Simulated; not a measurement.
# Al12HO: single-point calculation (part 1 of 2)

Al12HO (slab, 14 atoms in the cell), computed with DFT PBE, scalar-relativistic, plane waves, PAW, PAW set soft_1, spin-polarised.

The structure derives from an entry of the Crystallography Open Database. Figures and captions count atoms from 1; the log counts them from 0 in places.

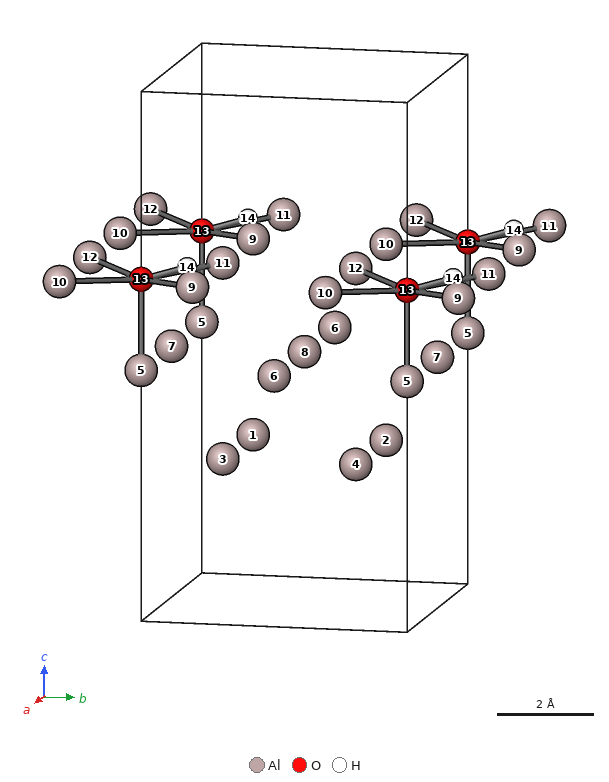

**Figure 1.** The structure as given in the input (ball-and-stick view of the cell of the calculation, with the vacuum cut short, seen slightly off an axis; atoms are numbered from 1 in the order of the input). An atom can appear more than once, as a periodic image.

**Results in brief**

```json
{"quantity": "outcome", "value": "converged"}
{"quantity": "electrons treated", "value": "43"}
{"quantity": "free energy", "value": "−7023.7352 eV"}
{"quantity": "work function, top face", "value": "4.26 eV"}
{"quantity": "work function, bottom face", "value": "4.31 eV"}
{"quantity": "Fermi energy", "value": "−0.691 eV"}
{"quantity": "gap on the k-point mesh", "value": "none (metallic)"}
{"quantity": "net moment of the cell", "value": "0.00 μB"}
{"quantity": "integrated absolute moment", "value": "0.00 μB"}
{"quantity": "work function (upper face)", "value": "4.26 eV"}
{"quantity": "largest force (length of the vector)", "value": "11.657 eV/Å"}
{"quantity": "hardware", "value": "1 thread of Arm Neoverse V2, 24 GiB of memory available, shared host"}
{"quantity": "wall time", "value": "2.1 min"}
{"quantity": "peak memory", "value": "1.1 GiB"}
```

The program warns: some starting moments were not kept.

**Input file**
```yaml
crystal:
  lattice:
    - [5.7135165837, 0.0, 0.0]
    - [0.0, 5.7135165837, 0.0]
    - [0.0, 0.0, 22.1746954375]
  atoms:
    - { symbol: Al, position: [0.25, 0.25, 0.1803857921] }
    - { symbol: Al, position: [0.25, 0.75, 0.1803857921] }
    - { symbol: Al, position: [0.75, 0.25, 0.1803857921] }
    - { symbol: Al, position: [0.75, 0.75, 0.1803857921] }
    - { symbol: Al, position: [0.0, 0.0, 0.2744050924] }
    - { symbol: Al, position: [0.0, 0.5, 0.2744050924] }
    - { symbol: Al, position: [0.5, 0.0, 0.2744050924] }
    - { symbol: Al, position: [0.5, 0.5, 0.2744050924] }
    - { symbol: Al, position: [0.25, 0.25, 0.3686497278] }
    - { symbol: Al, position: [0.25, 0.75, 0.3686497278] }
    - { symbol: Al, position: [0.75, 0.25, 0.3686497278] }
    - { symbol: Al, position: [0.75, 0.75, 0.3686497278] }
    - { symbol: O, position: [0.0, 0.0, 0.3618852606], spin: 1.0 }
    - { symbol: H, position: [-0.0437558894, 0.1632992026, 0.3735570802] }
basis:
  ecutwfc: 420
kpoints:
  mp_grid: { grid: [5, 5, 1] }
hamiltonian:
  xc: pbe
  pseudopotentials: { kind: paw, paw: { folder: soft_1 } }
scf:
  occupations: { method: gaussian, width: 0.1 }
output:
  forces: true
  eigenvalues: true
  populations: true
  write_density: true
  write_potential: true
  elf: true
  volumetric_format: npy
magnetization:
  spin_polarized: true
efield:
  axis: 3
  dipole_correction: true
  ramp_width: 0.04
```

Launched with:
```bash
dft run input.yaml --threads 1 --pin off --max-ram 3072MiB --backend cpu --events-out ev --progress --plain --runs-dir out
```

**What the program printed**
```
Engine: dft, aarch64-unknown-linux-gnu
Pseudopotentials: kind: paw
Pseudopotential: Al, paw, valence charge 3, recommended cutoff 420 eV (normal), [file]
Pseudopotential: O, paw, valence charge 6, recommended cutoff 420 eV (normal), [file]
Pseudopotential: H, paw, valence charge 1, recommended cutoff 420 eV (normal), [file]
Functional definition: PBE
  parameter kappa = 0.804
  parameter beta = 0.06672455060314922
  exchange = pbe_x(kappa = kappa, mu = beta*pi^2/3)
  correlation = pbe_c(beta = beta)
Crystal: 14 atoms, lattice volume = 723.877 Å³
Basis set: ecut = 420 eV, 14199 PW (Γ), exchange–correlation on 80×80×300 points (8 copies of the dense FFT grid, shifted against one another)
Bands: 36, of which v1, the nominal top of the filled ones, is band 22 counted from 1 (21 counted from 0)
Symmetry: 1 space group operations
k-points: 13 of 25 (time reversal used)
Non-local potential: Al, projectors of the file, l = 0: 2, l = 1: 2, l = 2: 1
Non-local potential: O, projectors of the file, l = 0: 2, l = 1: 2, l = 2: 1
Non-local potential: H, projectors of the file, l = 0: 2, l = 1: 1
PAW form: soft (Blöchl's): semilocal exchange-correlation on the pseudo side does not see the compensation charge
PAW one-centre angular grid: Al, 110 points (default); XC on 64 Gauss nodes
PAW one-centre angular grid: O, 110 points (default); XC on 64 Gauss nodes
PAW one-centre angular grid: H, 110 points (default); XC on 64 Gauss nodes
Initial density: superposition of atomic densities (neutral atoms: chi_scale 0, normalization atom)
Starting moments: Σ|m| = 1 μB on 1 of 14 sites
Initial wavefunctions: pseudopotential atomic-orbital guess
Functional: x = pbe(κ = 0.804, μ = 0.2195149727645171), c = pbe(β = 0.06672455060314922)
SCF iter   1: F=—  HF=-7026.842328 eV  |F-HF|=—  |Δ(HF+E_count)|=         —  Δρ=2.48e-2 (↑1.09e-2 ↓2.48e-2)  dr2=1.62e1  dr2_m=6.52e-1  M=0.109 μB ∫|m|=0.248 μB  β_m=0.30  ethr=3.10e-3  p=-0.000 e·Å  D=-2.05e-9 V/Å  ΔV_dip=0.00 eV  dr2_dipole=4.12e-2  V_vac-E_F(+/−)=6.22/6.22 eV  ⟨swp⟩=9.7  Hψ=6055  notcnv=0  defer=1
efield: sawtooth ramp at fractional position 0.7570 (placed from the atoms, in the widest stretch of the axis that holds none; the zero of the levels goes with the place), width 0.0400; the density the first Hamiltonian is built on has a dipole p = -0.000 e·Å; the dipole correction subtracts the counter field D = -2.05e-9 V/Å, which shifts the + side's vacuum level by +0.00 eV against the − side's; the planar-averaged density in the ramp window peaks in size at 2.8e-7 e/Å³
preconditioner: auto → LDOS  [metal: Δε(μ)=0.007 eV  Ē_g=6.909 eV  σ=0.100 eV  W_gap=0.04  n_scr=68 (ndim 8)  ℏωp=8.6 eV  f_vac=0.562  D(μ)=5.29/eV (n_scr^D=20)]
spin=Collinear: LDOS preconditioning applied to the charge; magnetization (m = ρ↑ − ρ↓) channel mixes plain (no charge-response kernel on spin).
SCF iter   2: F=—  HF=-7024.898471 eV  |F-HF|=—  |Δ(HF+E_count)|=    1.94e0  Δρ=1.60e-2 (↑6.74e-3 ↓1.60e-2)  dr2=6.43e0  dr2_m=3.40e-1  M=0.099 μB ∫|m|=0.205 μB  β_m=0.30  ethr=3.10e-3  p=0.001 e·Å  D=1.90e-4 V/Å  ΔV_dip=-0.00 eV  dr2_dipole=3.68e-3  V_vac-E_F(+/−)=5.58/5.59 eV  ⟨swp⟩=2.4  Hψ=1893  notcnv=0  defer=187  κ⁻¹=1.0e0(r=1)
SCF iter   3: F=—  HF=-7023.636805 eV  |F-HF|=—  |Δ(HF+E_count)|=    1.26e0  Δρ=6.67e-3 (↑6.67e-3 ↓5.67e-3)  dr2=2.47e-1  dr2_m=1.81e-1  M=0.128 μB ∫|m|=0.191 μB  β_m=0.30  ethr=3.10e-3  p=0.007 e·Å  D=1.66e-3 V/Å  ΔV_dip=-0.04 eV  dr2_dipole=9.77e-3  V_vac-E_F(+/−)=4.45/4.49 eV  ⟨swp⟩=3.1  Hψ=1674  notcnv=0  defer=187  κ⁻¹=4.0e-3(r=2)
SCF iter   4: F=—  HF=-7023.695725 eV  |F-HF|=—  |Δ(HF+E_count)|=   5.89e-2  Δρ=4.82e-3 (↑3.72e-3 ↓4.82e-3)  dr2=1.19e-1  dr2_m=1.06e-1  M=0.109 μB ∫|m|=0.158 μB  β_m=0.30  ethr=5.75e-4  p=0.010 e·Å  D=2.44e-3 V/Å  ΔV_dip=-0.05 eV  dr2_dipole=1.78e-4  V_vac-E_F(+/−)=4.49/4.54 eV  ⟨swp⟩=2.2  Hψ=1850  notcnv=0  defer=190  κ⁻¹=2.0e-3(r=3)
SCF iter   5: F=—  HF=-7023.704744 eV  |F-HF|=—  |Δ(HF+E_count)|=   9.02e-3  Δρ=3.27e-3 (↑3.27e-3 ↓2.87e-3)  dr2=7.45e-3  dr2_m=6.08e-2  M=0.091 μB ∫|m|=0.133 μB  β_m=0.30  ethr=2.77e-4  p=0.012 e·Å  D=2.93e-3 V/Å  ΔV_dip=-0.06 eV  dr2_dipole=9.01e-5  V_vac-E_F(+/−)=4.29/4.35 eV  ⟨swp⟩=2.3  Hψ=1327  notcnv=0  defer=190  κ⁻¹=1.6e-4(r=4)
SCF iter   6: F=—  HF=-7023.719087 eV  |F-HF|=—  |Δ(HF+E_count)|=   1.43e-2  Δρ=2.35e-3 (↑2.32e-3 ↓2.35e-3)  dr2=2.44e-3  dr2_m=3.58e-2  M=0.078 μB ∫|m|=0.113 μB  β_m=0.30  ethr=1.73e-5  p=0.011 e·Å  D=2.69e-3 V/Å  ΔV_dip=-0.06 eV  dr2_dipole=2.40e-6  V_vac-E_F(+/−)=4.28/4.34 eV  ⟨swp⟩=2.3  Hψ=1315  notcnv=0  defer=190  κ⁻¹=6.6e-5(r=5)
SCF iter   7: F=—  HF=-7023.726037 eV  |F-HF|=—  |Δ(HF+E_count)|=   6.95e-3  Δρ=1.81e-3 (↑1.81e-3 ↓1.76e-3)  dr2=4.06e-4  dr2_m=2.11e-2  M=0.067 μB ∫|m|=0.096 μB  β_m=0.45  ethr=5.68e-6  p=0.010 e·Å  D=2.53e-3 V/Å  ΔV_dip=-0.06 eV  dr2_dipole=2.36e-6  V_vac-E_F(+/−)=4.26/4.32 eV  ⟨swp⟩=2.0  Hψ=1296  notcnv=0  defer=190
Mixer restart at iter 7: flushing history
spin-set hold released at iteration 7 (site moments contracting): the magnetisation degrees of freedom join the quasi-Newton model from the next iteration; the mixer history was flushed
SCF iter   8: F=—  HF=-7023.730898 eV  |F-HF|=—  |Δ(HF+E_count)|=   4.86e-3  Δρ=1.17e-3 (↑1.17e-3 ↓1.13e-3)  dr2=2.46e-4  dr2_m=8.71e-3  M=0.054 μB ∫|m|=0.076 μB  β_m=0.59  ethr=9.43e-7  p=0.010 e·Å  D=2.50e-3 V/Å  ΔV_dip=-0.06 eV  dr2_dipole=1.18e-6  V_vac-E_F(+/−)=4.26/4.32 eV  ⟨swp⟩=2.3  Hψ=1407  notcnv=0  defer=190
density mixer auto → msr1: a metal under ldos (density of states about μ 0.88 of a free-electron gas's, 68 screened modes)
SCF iter   9: F=—  HF=-7023.734925 eV  |F-HF|=—  |Δ(HF+E_count)|=   4.03e-3  Δρ=7.58e-5 (↑7.58e-5 ↓7.50e-5)  dr2=2.54e-5  dr2_m=3.41e-5  M=0.024 μB ∫|m|=0.030 μB  β_m=0.79  ethr=5.72e-7  p=0.010 e·Å  D=2.41e-3 V/Å  ΔV_dip=-0.05 eV  dr2_dipole=2.34e-7  V_vac-E_F(+/−)=4.26/4.31 eV  ⟨swp⟩=3.2  Hψ=1852  notcnv=0  defer=190
SCF iter  10: F=—  HF=-7023.735231 eV  |F-HF|=—  |Δ(HF+E_count)|=   3.06e-4  Δρ=2.24e-5 (↑2.24e-5 ↓2.15e-5)  dr2=3.34e-6  dr2_m=2.86e-6  M=0.012 μB ∫|m|=0.014 μB  β_m=0.90  ethr=5.90e-8  p=0.009 e·Å  D=2.37e-3 V/Å  ΔV_dip=-0.05 eV  dr2_dipole=1.10e-8  V_vac-E_F(+/−)=4.26/4.31 eV  ⟨swp⟩=3.4  Hψ=1999  notcnv=0  defer=190
SCF iter  11: F=—  HF=-7023.735242 eV  |F-HF|=—  |Δ(HF+E_count)|=   1.16e-5  Δρ=1.03e-5 (↑9.80e-6 ↓1.03e-5)  dr2=4.83e-7  dr2_m=5.88e-7  M=0.007 μB ∫|m|=0.008 μB  β_m=0.95  ethr=7.78e-9  p=0.009 e·Å  D=2.36e-3 V/Å  ΔV_dip=-0.05 eV  dr2_dipole=4.15e-11  V_vac-E_F(+/−)=4.26/4.31 eV  ⟨swp⟩=2.4  Hψ=1451  notcnv=0  defer=190
SCF iter  12: F=—  HF=-7023.735246 eV  |F-HF|=—  |Δ(HF+E_count)|=   3.37e-6  Δρ=5.42e-6 (↑5.42e-6 ↓5.38e-6)  dr2=1.55e-7  dr2_m=1.71e-7  M=0.004 μB ∫|m|=0.005 μB  β_m=0.97  ethr=2.33e-10  p=0.009 e·Å  D=2.36e-3 V/Å  ΔV_dip=-0.05 eV  dr2_dipole=3.74e-10  V_vac-E_F(+/−)=4.26/4.31 eV  ⟨swp⟩=36.0  Hψ=11392  notcnv=0
SCF iter  13: F=—  HF=-7023.735247 eV  |F-HF|=—  |Δ(HF+E_count)|=   1.43e-6  Δρ=1.73e-6 (↑1.73e-6 ↓1.72e-6)  dr2=6.76e-9  dr2_m=1.86e-8  M=0.001 μB ∫|m|=0.002 μB  β_m=0.99  ethr=2.33e-10  p=0.009 e·Å  D=2.36e-3 V/Å  ΔV_dip=-0.05 eV  dr2_dipole=1.07e-10  V_vac-E_F(+/−)=4.26/4.31 eV  ⟨swp⟩=14.6  Hψ=7136  notcnv=0
SCF iter  14: F=—  HF=-7023.735247 eV  |F-HF|=—  |Δ(HF+E_count)|=   1.68e-7  Δρ=5.14e-7 (↑4.77e-7 ↓5.14e-7)  dr2=2.43e-9  dr2_m=1.39e-9  M=0.000 μB ∫|m|=0.000 μB  β_m=0.99  ethr=1.57e-11  p=0.009 e·Å  D=2.36e-3 V/Å  ΔV_dip=-0.05 eV  dr2_dipole=1.71e-11  V_vac-E_F(+/−)=4.26/4.31 eV  ⟨swp⟩=11.3  Hψ=6175  notcnv=0
SCF iter  15: F=—  HF=-7023.735247 eV  |F-HF|=—  |Δ(HF+E_count)|=   1.79e-8  Δρ=1.94e-7 (↑1.94e-7 ↓1.79e-7)  dr2=5.73e-10  dr2_m=1.60e-10  M=0.000 μB ∫|m|=0.000 μB  β_m=0.97  ethr=5.64e-12  p=0.009 e·Å  D=2.36e-3 V/Å  ΔV_dip=-0.05 eV  dr2_dipole=9.47e-12  V_vac-E_F(+/−)=4.26/4.31 eV  ⟨swp⟩=10.6  Hψ=5316  notcnv=0
SCF iter  16: F=-7023.735247 eV  HF=-7023.735247 eV  |F-HF|=1.97e-10  |Δ(HF+E_count)|=   4.41e-9  Δρ=3.95e-8 (↑3.95e-8 ↓3.60e-8)  dr2=3.11e-11  dr2_m=7.02e-12  M=0.000 μB ∫|m|=0.000 μB  ethr=1.33e-12  p=0.009 e·Å  D=2.36e-3 V/Å  ΔV_dip=-0.05 eV  dr2_dipole=2.45e-13  V_vac-E_F(+/−)=4.26/4.31 eV  ⟨swp⟩=9.3  Hψ=4849  notcnv=0
SCF 1 converged in 16 iterations: F = -7023.735247 eV  dr2 = 3.11e-11
  greatest PAW one-centre occupation: 0.889 electrons in one spin orbital (limit 2), on the O atom at site 12 (counted from 0), in its partial waves of l = 0
```

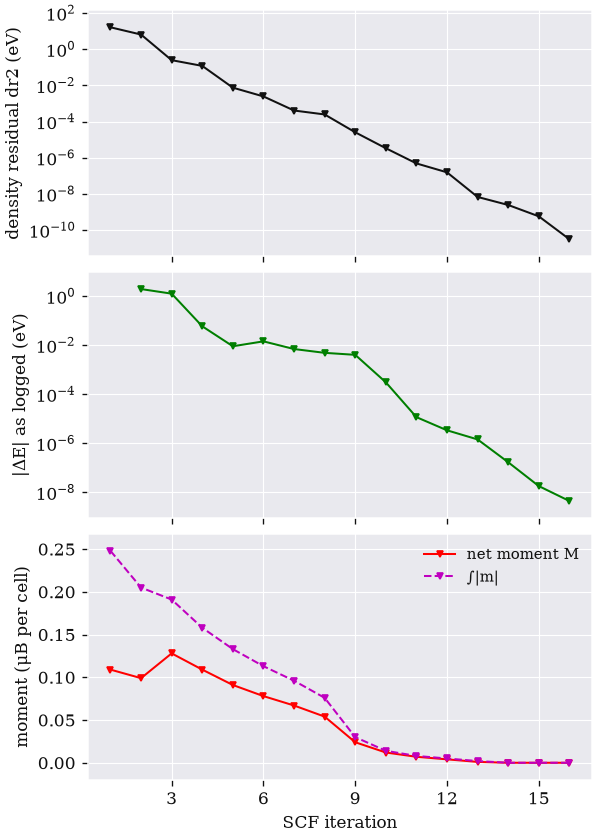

**Figure 2.** Convergence of the self-consistent field: density residual dr2, size of the energy change and magnetic moment against the SCF iteration. The residual falls at every step. The net moment goes from 0.1 to 0.0 μB per cell, and ∫|m| falls to zero.
